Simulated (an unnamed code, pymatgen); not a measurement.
# Which functional gets the lattice constants of Li₂O right?

Li₂O (space group Fm3̄m, No. 225), with a = 4.620 Å, as measured (doi:10.1007/s10947-010-0157-1). The cell and the atoms were relaxed at zero pressure with eight functionals in the unnamed code.

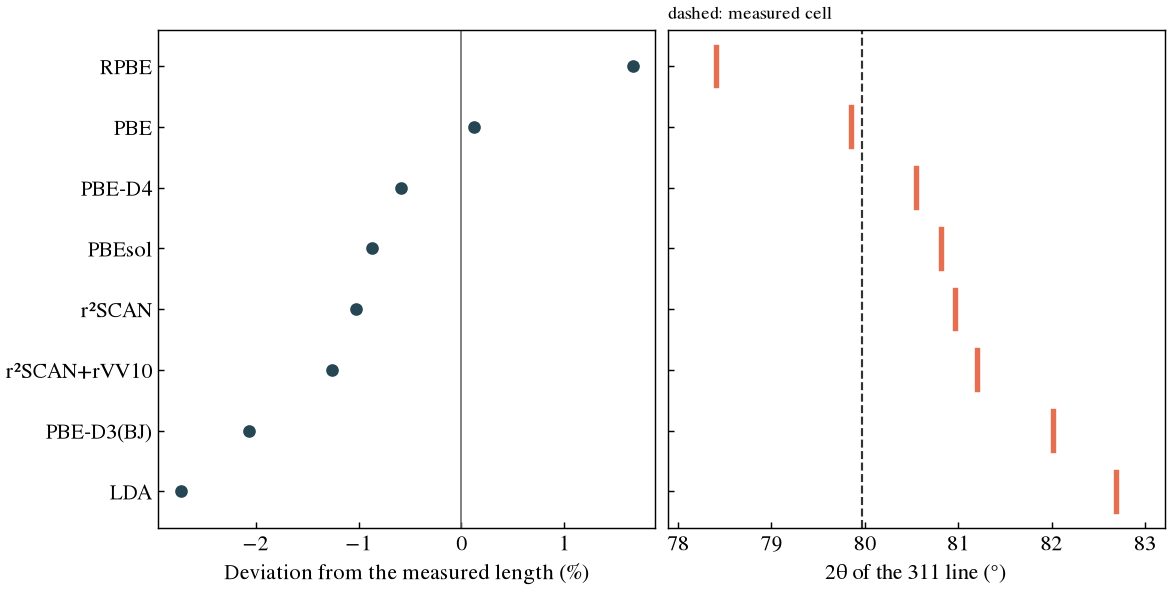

PBE comes closest to the measured volume (+0.4 %); LDA gives the smallest cell (−8.0 %) and RPBE the largest (+5.1 %). LDA, PBEsol and PBE follow in their usual order: LDA binds most strongly, PBE least. The dispersion correction in PBE-D3(BJ) makes the cell's volume 6.4 % smaller than with PBE alone. In a powder pattern that matters: with Co Kα radiation (1.7903 Å) the (311) line stands at 79.97° for the measured cell and between 78.40° and 82.69° for the computed ones, a smaller cell giving the larger angle. The computed cells leave out thermal expansion and zero-point motion, which usually make a real cell slightly larger; the temperature of the measurement isn't recorded.

```
  functional  a (Å)  volume (%)
    measured  4.620            
         LDA  4.494        −8.0
  PBE-D3(BJ)  4.525        −6.1
r²SCAN+rVV10  4.562        −3.7
      r²SCAN  4.573        −3.0
      PBEsol  4.580        −2.6
      PBE-D4  4.593        −1.8
         PBE  4.626        +0.4
        RPBE  4.697        +5.1
```

Wall times of the underlying runs (Li2O), all on 4 threads of Arm Neoverse V1, shared host:

| program | run | level | atoms | k-mesh | cutoff | wall time |
| --- | --- | --- | --- | --- | --- | --- |
| pymatgen | X-ray powder pattern | – | – | – | – | 2.7 s |
| unnamed code | cell relaxation | PBE | 3 | 10×10×10 | 420 eV | 1.3 s |
| unnamed code | cell relaxation | LDA | 3 | 10×10×10 | 420 eV | 2 s |
| unnamed code | cell relaxation | PBEsol | 3 | 10×10×10 | 420 eV | 2.1 s |
| unnamed code | cell relaxation | PBE-D3(BJ) | 3 | 10×10×10 | 420 eV | 2.1 s |
| unnamed code | cell relaxation | PBE-D4 | 3 | 10×10×10 | 420 eV | 3.1 s |
| unnamed code | cell relaxation | RPBE | 3 | 10×10×10 | 420 eV | 2.7 s |
| unnamed code | cell relaxation | r2SCAN | 3 | 10×10×10 | 500 eV | 2.4 s |
| unnamed code | cell relaxation | r2SCAN+rVV10 | 3 | 10×10×10 | 500 eV | 3.9 s |
